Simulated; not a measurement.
# BeGaH (singlet): correlated methods under varied settings at distance Ga1–Be2 = 3.947 Å

Aim: run BeGaH (singlet) at one geometry under a spread of methods and options, and see what each costs and gives.

Computed with an electronic-structure code, Gaussian basis. Level: the settings change from run to run.

31 further runs of the same task are left out: 10 for a known fault of the program, 16 that didn't finish, 5 set aside as unsound or not needed.

**1. The system**

The geometry derives from a PBE0/def2-TZVP stationary point (not a proven minimum). One bond is set to the value named and the two fragments are kept rigid. No spin-orbit coupling is included. The filled d shell of Ga may be among the frozen orbitals whatever the setting's name suggests; the logs give the count.

3 atoms, charge 0, spin multiplicity 1.

Atoms are counted from 1 here; the program's logs count them from 0.

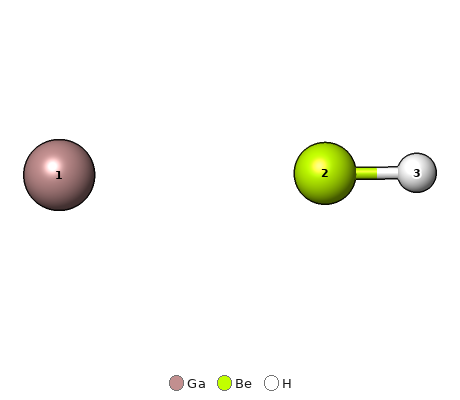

The structure; gallium pink, beryllium green, hydrogen white; atoms are numbered from 1 in the order of the file.

As a file:

```
Ga    0.00000    0.00000    3.08446
Be    0.00000    0.00000   -0.86254
H     0.00000    0.00000   -2.22191
```

**2. NEVPT2(2,2)/6-31G***

Contents of in.yaml:

```yaml
crystal:
  periodic: [false, false, false]
  atoms:
    - {symbol: Ga, position_ang: [0.000000, 0.000000, 3.084457]}
    - {symbol: Be, position_ang: [0.000000, 0.000000, -0.862543]}
    - {symbol: H, position_ang: [0.000000, 0.000000, -2.221913]}
basis:
  gaussian: {orbitals: "6-31G*"}
correlation: {method: sc_nevpt2, electrons: outside_noble_gas, active_space: {window: {electrons: 2, orbitals: 2}, states: [{multiplicity: 1, weights: [0.5, 1, 1]}], root: 1}}
```

Launch:

```
$ dft run in.yaml --threads 1 --pin off --events-out ev --progress --plain --max-ram 2393MiB
```

Standard output:

```text
Functional definition: HF
  name "HF"
  cite "Fock, Z. Phys. 61, 126 (1930) doi:10.1007/BF01340294"
  parent pbe
  exchange = exact_x
  correlation = 0
800 factors; integrals over basis functions are off by at most 2.7e-7 eV
mean field evaluation 1: about -52736.0175 eV, gradient 1.0e1 eV
mean field evaluation 2: about -52736.1012 eV, gradient 1.1e1 eV
mean field evaluation 4: about -52737.6365 eV, gradient 2.4e0 eV
mean field evaluation 8: about -52737.6682 eV, gradient 9.4e-2 eV
mean field evaluation 16: about -52715.0892 eV, gradient 2.1e1 eV
mean field evaluation 32: about -52736.9761 eV, gradient 7.4e0 eV
mean field -52737.66831937 eV, -1938.0735638615 hartree, gradient 6.1e-7 eV, S^2 0.000000; 3 other end points of the search recorded, 0 dependent functions left out; unrestricted orbitals would lower it
reference -52737.66831937 eV, -1938.0735638615 hartree; 18, 18 occupied and 34, 34 virtual orbitals, 800 factors
state -52737.29219797 eV, -1938.0597416550 hartree
state -52736.72476099 eV, -1938.0388887305 hartree
state -52733.35788434 eV, -1937.9151582958 hartree
state -52737.29219797 eV, -1938.0597416550 hartree; corrected -52739.58634578 eV, -1938.1440500319 hartree
state -52736.72476099 eV, -1938.0388887305 hartree; corrected -52738.99025650 eV, -1938.1221441548 hartree
state -52733.35788434 eV, -1937.9151582958 hartree; corrected -52735.74628130 eV, -1938.0029302652 hartree
Total energy: -52738.99025650 eV, -1938.1221441548 hartree
```

Run time: 2.7 s. Hardware: 1 thread of Arm Neoverse V1, shared host.

From the report: 2 determinants; active occupations (of the averaged states) 1.20, 0.80.

**3. CISDT/6-31G**

Contents of in.yaml:

```yaml
crystal:
  periodic: [false, false, false]
  atoms:
    - {symbol: Ga, position_ang: [0.000000, 0.000000, 3.084457]}
    - {symbol: Be, position_ang: [0.000000, 0.000000, -0.862543]}
    - {symbol: H, position_ang: [0.000000, 0.000000, -2.221913]}
basis:
  gaussian: {orbitals: 6-31G}
correlation: {active_space: {ras: {orbitals: [3, 0, 22], electrons: 6, max_holes: 3, max_particles: 3}, fixed_orbitals: true}}
scf: {lower_state_search: off}
```

Same command.

Standard output:

```text
Functional definition: HF
  name "HF"
  cite "Fock, Z. Phys. 61, 126 (1930) doi:10.1007/BF01340294"
  parent pbe
  exchange = exact_x
  correlation = 0
these checks for a lower state are left out or cut short: stability, starts, cluster_reference, orbital_swaps, neighbouring_geometries, increment
407 factors; integrals over basis functions are off by at most 4.7e-4 eV
mean field evaluation 1: about -52734.7163 eV, gradient 1.0e1 eV
mean field evaluation 2: about -52734.8041 eV, gradient 1.0e1 eV
mean field evaluation 4: about -52736.2741 eV, gradient 1.9e0 eV
mean field evaluation 8: about -52736.3005 eV, gradient 6.7e-2 eV
mean field -52736.30055656 eV, -1938.0232995053 hartree, gradient 1.4e-6 eV, S^2 0.000000; 0 other end points of the search recorded, 0 dependent functions left out
reference -52736.30055656 eV, -1938.0232995053 hartree; 18, 18 occupied and 22, 22 virtual orbitals, 407 factors
state -52738.58828474 eV, -1938.1073719653 hartree
Total energy: -52738.58828474 eV, -1938.1073719653 hartree
Checks for a lower state left out: stability, starts, cluster_reference, orbital_swaps, neighbouring_geometries, increment
```

It took 0.96 s on 1 thread of Arm Neoverse V1, shared host.

From the report: 29,183 determinants.

**4. NEVPT2(2,3)/def2-mTZVP**

Contents of in.yaml:

```yaml
crystal:
  periodic: [false, false, false]
  atoms:
    - {symbol: Ga, position_ang: [0.000000, 0.000000, 3.084457]}
    - {symbol: Be, position_ang: [0.000000, 0.000000, -0.862543]}
    - {symbol: H, position_ang: [0.000000, 0.000000, -2.221913]}
basis:
  gaussian: {orbitals: def2-mTZVP}
correlation: {method: sc_nevpt2, electrons: outside_noble_gas, active_space: {window: {electrons: 2, orbitals: 3}}}
```

The command is unchanged.

Standard output:

```text
Functional definition: HF
  name "HF"
  cite "Fock, Z. Phys. 61, 126 (1930) doi:10.1007/BF01340294"
  parent pbe
  exchange = exact_x
  correlation = 0
512 factors; integrals over basis functions are off by at most 1.6e-4 eV
mean field evaluation 1: about -52743.4461 eV, gradient 1.1e1 eV
mean field evaluation 2: about -52743.6304 eV, gradient 1.1e1 eV
mean field evaluation 4: about -52745.2325 eV, gradient 2.7e0 eV
mean field evaluation 8: about -52745.2709 eV, gradient 1.1e-1 eV
mean field evaluation 16: about -52739.3145 eV, gradient 1.0e1 eV
mean field evaluation 32: about -52745.2710 eV, gradient 2.8e-6 eV
mean field -52745.27103446 eV, -1938.3529584874 hartree, gradient 2.8e-6 eV, S^2 0.000000; 1 other end points of the search recorded, 0 dependent functions left out; unrestricted orbitals would lower it
reference -52745.27103446 eV, -1938.3529584874 hartree; 18, 18 occupied and 32, 32 virtual orbitals, 512 factors
state -52746.12792541 eV, -1938.3844486491 hartree
state -52746.12792541 eV, -1938.3844486491 hartree; corrected -52747.50295323 eV, -1938.4349799897 hartree
state -52745.95082199 eV, -1938.3779402185 hartree
state -52745.95082199 eV, -1938.3779402185 hartree; corrected -52747.21953001 eV, -1938.4245643782 hartree
state -52746.12792541 eV, -1938.3844486491 hartree; corrected -52747.50295323 eV, -1938.4349799897 hartree
Total energy: -52747.50295323 eV, -1938.4349799897 hartree
```

Run time: 2.5 s. Hardware: 1 thread of Arm Neoverse V1, shared host.

From the report: 5 determinants; active occupations 1.75, 0.24, 0.01.

**5. CCSDT on RHF/STO-3G**

Contents of in.yaml:

```yaml
crystal:
  periodic: [false, false, false]
  atoms:
    - {symbol: Ga, position_ang: [0.000000, 0.000000, 3.084457]}
    - {symbol: Be, position_ang: [0.000000, 0.000000, -0.862543]}
    - {symbol: H, position_ang: [0.000000, 0.000000, -2.221913]}
basis:
  gaussian: {orbitals: STO-3G, point_charges: [{charge: -1.00, position_ang: [3.157, 0.158, -0.732]}]}
magnetization: {spin_polarized: false}
correlation: {method: ccsdt, electrons: outside_noble_gas}
output: {forces: true}
```

Launched as before.

Standard output:

```text
Functional definition: HF
  name "HF"
  cite "Fock, Z. Phys. 61, 126 (1930) doi:10.1007/BF01340294"
  parent pbe
  exchange = exact_x
  correlation = 0
279 factors; integrals over basis functions are off by at most 1.1e-7 eV
mean field evaluation 1: about -52123.4426 eV, gradient 1.1e1 eV
mean field evaluation 2: about -52123.6931 eV, gradient 1.2e1 eV
mean field evaluation 4: about -52126.6140 eV, gradient 1.6e0 eV
mean field evaluation 8: about -52126.6521 eV, gradient 6.4e-1 eV
mean field evaluation 16: about -52127.5699 eV, gradient 8.8e-2 eV
mean field evaluation 32: about -52127.5883 eV, gradient 3.7e-1 eV
mean field evaluation 64: about -52126.6185 eV, gradient 4.2e-3 eV
mean field evaluation 96: about -52127.5651 eV, gradient 2.7e-1 eV
mean field evaluation 128: about -52125.4065 eV, gradient 1.8e1 eV
mean field evaluation 160: about -52126.4545 eV, gradient 1.2e1 eV
mean field evaluation 192: about -52100.5868 eV, gradient 3.7e1 eV
mean field evaluation 224: about -52127.5907 eV, gradient 1.2e-1 eV
mean field evaluation 256: about -52127.5948 eV, gradient 3.5e-2 eV
mean field evaluation 288: about -52127.5936 eV, gradient 3.3e-1 eV
mean field evaluation 320: about -52127.5945 eV, gradient 3.1e-2 eV
mean field evaluation 352: about -52115.6631 eV, gradient 3.4e-1 eV
mean field evaluation 384: about -52127.5929 eV, gradient 2.4e-2 eV
mean field evaluation 416: about -52123.5230 eV, gradient 9.4e-1 eV
mean field evaluation 448: about -52123.5346 eV, gradient 8.8e0 eV
mean field -52127.59496122 eV, -1915.6537814721 hartree, gradient 2.5e-6 eV, S^2 0.000000; 14 other end points of the search recorded, 0 dependent functions left out; unrestricted orbitals would lower it
mean field evaluation 480: about -52134.4107 eV, gradient 2.3e-2 eV
mean field evaluation 512: about -52126.6534 eV, gradient 1.1e1 eV
mean field evaluation 544: about -52126.6117 eV, gradient 1.1e0 eV
mean field evaluation 576: about -52126.6473 eV, gradient 2.7e-1 eV
mean field evaluation 608: about -52133.8876 eV, gradient 1.6e-2 eV
mean field evaluation 640: about -52133.8785 eV, gradient 5.0e-2 eV
mean field evaluation 672: about -52134.2720 eV, gradient 4.8e-1 eV
mean field evaluation 704: about -52134.2842 eV, gradient 3.0e-1 eV
mean field evaluation 736: about -52134.4015 eV, gradient 6.5e-3 eV
mean field evaluation 768: about -52133.7999 eV, gradient 1.6e0 eV
mean field evaluation 800: about -52134.4006 eV, gradient 1.9e-1 eV
mean field evaluation 832: about -52127.5392 eV, gradient 2.0e-1 eV
mean field evaluation 864: about -52127.5924 eV, gradient 4.6e-2 eV
determinant -52127.59496122 eV, -1915.6537814721 hartree, with singles and doubles -52130.72283629 eV, -1915.7687287606 hartree
determinant -52127.59496121 eV, -1915.6537814716 hartree, with singles and doubles -52130.72283289 eV, -1915.7687286357 hartree
determinant -52126.61853888 eV, -1915.6178986129 hartree, with singles and doubles -52129.76027476 eV, -1915.7333552767 hartree
determinant -52127.59496122 eV, -1915.6537814721 hartree, with singles and doubles -52130.74906285 eV, -1915.7696925688 hartree
determinant -52127.59496121 eV, -1915.6537814716 hartree, with singles and doubles -52130.74906185 eV, -1915.7696925323 hartree
unrestricted determinant -52134.40153901 eV, -1915.9039185920 hartree, S^2 1.9790
15 core orbitals not correlated, not the lowest: weight in the atoms' cores, before any rotation towards them, 0.790 or more for the frozen orbitals, at most 0.003 for the correlated occupied ones
reference -52127.59496122 eV, -1915.6537814721 hartree; 3, 3 occupied and 6, 6 virtual orbitals, 279 factors
second order -1.77715157 eV of doubles, -0.00000000 eV of singles
cycle   1  -2.05154409 eV  change   -7.4e-1 eV  update   1.4e-1
cycle   2  -2.49121124 eV  change   -4.4e-1 eV  update   9.4e-2
cycle   3  -2.75872754 eV  change   -2.7e-1 eV  update   6.4e-2
cycle   4  -3.24090978 eV  change   -4.8e-1 eV  update   4.3e-2
cycle   5  -3.18619313 eV  change    5.5e-2 eV  update   7.5e-3
cycle   6  -3.23522832 eV  change   -4.9e-2 eV  update   5.0e-3
cycle   7  -3.21977049 eV  change    1.5e-2 eV  update   2.9e-3
cycle   8  -3.21070700 eV  change    9.1e-3 eV  update   2.2e-3
cycle   9  -3.21362442 eV  change   -2.9e-3 eV  update   2.4e-3
cycle  10  -3.21661775 eV  change   -3.0e-3 eV  update   2.1e-3
cycle  11  -3.21996988 eV  change   -3.4e-3 eV  update   1.6e-3
cycle  12  -3.22710263 eV  change   -7.1e-3 eV  update   9.2e-4
cycle  13  -3.22679362 eV  change    3.1e-4 eV  update   2.8e-4
cycle  14  -3.22687124 eV  change   -7.8e-5 eV  update   1.4e-4
cycle  15  -3.22690182 eV  change   -3.1e-5 eV  update   1.0e-4
cycle  16  -3.22698455 eV  change   -8.3e-5 eV  update   5.4e-5
cycle  17  -3.22698995 eV  change   -5.4e-6 eV  update   3.1e-5
cycle  18  -3.22697752 eV  change    1.2e-5 eV  update   2.0e-5
cycle  19  -3.22697765 eV  change   -1.3e-7 eV  update   1.5e-5
cycle  20  -3.22697592 eV  change    1.7e-6 eV  update   1.3e-5
cycle  21  -3.22697741 eV  change   -1.5e-6 eV  update   1.1e-5
cycle  22  -3.22697789 eV  change   -4.7e-7 eV  update   8.6e-6
cycle  23  -3.22698067 eV  change   -2.8e-6 eV  update   7.3e-6
cycle  24  -3.22697988 eV  change    7.8e-7 eV  update   5.1e-6
cycle  25  -3.22697585 eV  change    4.0e-6 eV  update   3.4e-6
cycle  26  -3.22697530 eV  change    5.6e-7 eV  update   1.7e-6
cycle  27  -3.22697510 eV  change    2.0e-7 eV  update   8.5e-7
cycle  28  -3.22697517 eV  change   -7.1e-8 eV  update   4.4e-7
cycle  29  -3.22697513 eV  change    4.5e-8 eV  update   2.7e-7
cycle  30  -3.22697546 eV  change   -3.3e-7 eV  update   1.8e-7
cycle  31  -3.22697540 eV  change    5.3e-8 eV  update   1.3e-7
cycle  32  -3.22697529 eV  change    1.2e-7 eV  update   9.5e-8
cycle  33  -3.22697514 eV  change    1.5e-7 eV  update   1.4e-7
cycle  34  -3.22697544 eV  change   -3.0e-7 eV  update   9.4e-8
cycle  35  -3.22697562 eV  change   -1.8e-7 eV  update   6.2e-8
cycle  36  -3.22697574 eV  change   -1.2e-7 eV  update   3.7e-8
cycle  37  -3.22697580 eV  change   -5.3e-8 eV  update   2.6e-8
cycle  38  -3.22697581 eV  change   -1.4e-8 eV  update   2.1e-8
cycle  39  -3.22697582 eV  change   -6.1e-9 eV  update   1.7e-8
WARN: these amplitudes may be one of several solutions (largest doubles amplitude 0.56, level shift 3.50 eV)
the calculation of the forces begins
WARN: the method's energy lies above the unrestricted determinant's, so it is not that of the lowest state
Total energy: -52130.82193704 eV, -1915.7723706460 hartree
Atom 0 at     0.000000     0.000000     3.084457 Å, force     0.015524     0.000964    -0.858627 eV/Å
Atom 1 at     0.000000     0.000000    -0.862543 Å, force     0.418786     0.020231     0.310658 eV/Å
Atom 2 at     0.000000     0.000000    -2.221913 Å, force    -0.149193    -0.006925     0.476109 eV/Å
Dipole moment:     0.237219     0.011509     0.092515 e Å
```

Run time: 6 s. Hardware: 1 thread of Arm Neoverse V1, shared host.

From the report: correlation -3.2270 eV; T1 0.027; largest double amplitude 0.56. The report flags that the cluster equations may have other roots.

**6. CISD/cc-pVDZ**

Contents of in.yaml:

```yaml
crystal:
  periodic: [false, false, false]
  atoms:
    - {symbol: Ga, position_ang: [0.000000, 0.000000, 3.084457]}
    - {symbol: Be, position_ang: [0.000000, 0.000000, -0.862543]}
    - {symbol: H, position_ang: [0.000000, 0.000000, -2.221913]}
basis:
  gaussian: {orbitals: cc-pVDZ}
correlation: {active_space: {ras: {orbitals: [18, 0, 28], electrons: 36, max_holes: 2, max_particles: 2}, fixed_orbitals: true}}
```

The command is unchanged.

Standard output:

```text
Functional definition: HF
  name "HF"
  cite "Fock, Z. Phys. 61, 126 (1930) doi:10.1007/BF01340294"
  parent pbe
  exchange = exact_x
  correlation = 0
498 factors; integrals over basis functions are off by at most 8.8e-4 eV
mean field evaluation 1: about -52742.8518 eV, gradient 1.1e1 eV
mean field evaluation 2: about -52742.9013 eV, gradient 1.1e1 eV
mean field evaluation 4: about -52744.4863 eV, gradient 1.5e0 eV
mean field evaluation 8: about -52744.5122 eV, gradient 1.9e-3 eV
mean field evaluation 16: about -52742.2223 eV, gradient 5.8e0 eV
mean field -52744.51217505 eV, -1938.3250709185 hartree, gradient 7.2e-7 eV, S^2 0.000000; 1 other end points of the search recorded, 0 dependent functions left out
reference -52744.51217505 eV, -1938.3250709185 hartree; 18, 18 occupied and 28, 28 virtual orbitals, 498 factors
state -52747.97018938 eV, -1938.4521506012 hartree
Total energy: -52747.97018938 eV, -1938.4521506012 hartree
```

It took 22 s on 1 thread of Arm Neoverse V1, shared host.

From the report: 99,187 determinants.

**7. CCSD(T) on RHF/cc-pVDZ**

Edit in.yaml of step 6 so:

```diff
@@ -8,2 +8,5 @@
   gaussian: {orbitals: cc-pVDZ}
-correlation: {active_space: {ras: {orbitals: [18, 0, 28], electrons: 36, max_holes: 2, max_particles: 2}, fixed_orbitals: true}}
+magnetization: {spin_polarized: false}
+correlation: {method: ccsd_t, electrons: outside_noble_gas, diis_vectors: 4}
+accuracy: high
+scf: {lower_state_search: full}
```

Launched as before.

Standard output:

```text
Functional definition: HF
  name "HF"
  cite "Fock, Z. Phys. 61, 126 (1930) doi:10.1007/BF01340294"
  parent pbe
  exchange = exact_x
  correlation = 0
865 factors; integrals over basis functions are off by at most 4.4e-9 eV
mean field evaluation 1: about -52742.8428 eV, gradient 1.1e1 eV
mean field evaluation 2: about -52742.9002 eV, gradient 1.1e1 eV
mean field evaluation 4: about -52744.4862 eV, gradient 1.5e0 eV
mean field evaluation 8: about -52744.5122 eV, gradient 2.1e-3 eV
mean field evaluation 16: about -52744.2803 eV, gradient 4.1e0 eV
mean field evaluation 32: about -52740.6101 eV, gradient 3.3e0 eV
mean field evaluation 64: about -52740.5209 eV, gradient 5.5e-1 eV
mean field -52744.51220045 eV, -1938.3250718523 hartree, gradient 7.3e-9 eV, S^2 0.000000; 1 other end points of the search recorded, 0 dependent functions left out; unrestricted orbitals would lower it
15 core orbitals not correlated: weight in the atoms' cores, before any rotation towards them, 1.000 or more for the frozen orbitals, at most 0.000 for the correlated occupied ones
reference -52744.51220045 eV, -1938.3250718523 hartree; 3, 3 occupied and 28, 28 virtual orbitals, 865 factors
second order -2.20450734 eV of doubles, -0.00000000 eV of singles
cycle   1  -2.76738080 eV  change   -5.6e-1 eV  update   9.8e-2
cycle   2  -3.12520215 eV  change   -3.6e-1 eV  update   5.2e-2
cycle   3  -3.14322667 eV  change   -1.8e-2 eV  update   1.9e-2
cycle   4  -3.15087793 eV  change   -7.7e-3 eV  update   8.5e-3
cycle   5  -3.15351559 eV  change   -2.6e-3 eV  update   3.4e-3
cycle   6  -3.15182609 eV  change    1.7e-3 eV  update   1.1e-3
cycle   7  -3.15198892 eV  change   -1.6e-4 eV  update   4.7e-4
cycle   8  -3.15204279 eV  change   -5.4e-5 eV  update   1.5e-4
cycle   9  -3.15212608 eV  change   -8.3e-5 eV  update   7.4e-5
cycle  10  -3.15218264 eV  change   -5.7e-5 eV  update   3.7e-5
cycle  11  -3.15219587 eV  change   -1.3e-5 eV  update   1.8e-5
cycle  12  -3.15220114 eV  change   -5.3e-6 eV  update   1.1e-5
cycle  13  -3.15220272 eV  change   -1.6e-6 eV  update   5.1e-6
cycle  14  -3.15220402 eV  change   -1.3e-6 eV  update   2.5e-6
cycle  15  -3.15220513 eV  change   -1.1e-6 eV  update   9.9e-7
cycle  16  -3.15220567 eV  change   -5.4e-7 eV  update   4.1e-7
cycle  17  -3.15220595 eV  change   -2.8e-7 eV  update   2.0e-7
cycle  18  -3.15220600 eV  change   -5.3e-8 eV  update   1.1e-7
cycle  19  -3.15220596 eV  change    4.4e-8 eV  update   5.9e-8
cycle  20  -3.15220594 eV  change    2.0e-8 eV  update   3.9e-8
cycle  21  -3.15220502 eV  change    9.2e-7 eV  update   4.2e-7
cycle  22  -3.15220460 eV  change    4.2e-7 eV  update   2.2e-7
cycle  23  -3.15220433 eV  change    2.7e-7 eV  update   1.1e-7
cycle  24  -3.15220429 eV  change    4.5e-8 eV  update   4.5e-8
cycle  25  -3.15220429 eV  change  -3.2e-11 eV  update   1.8e-8
cycle  26  -3.15220430 eV  change   -7.4e-9 eV  update   6.8e-9
cycle  27  -3.15220430 eV  change   -3.6e-9 eV  update   3.7e-9
cycle  28  -3.15220430 eV  change   -1.2e-9 eV  update   1.8e-9
cycle  29  -3.15220430 eV  change   1.7e-10 eV  update  8.9e-10
cycle  30  -3.15220430 eV  change   4.3e-10 eV  update  4.9e-10
cycle  31  -3.15220430 eV  change   3.7e-10 eV  update  2.8e-10
perturbative correction -0.10955064 eV, -0.0040259119 hartree
Total energy: -52747.77395540 eV, -1938.4449391356 hartree
```

Run time: 1.5 s. Hardware: 1 thread of Arm Neoverse V1, shared host.

From the report: correlation -3.2618 eV; T1 0.033; largest double amplitude 0.28.

[end of part 1 of 2]
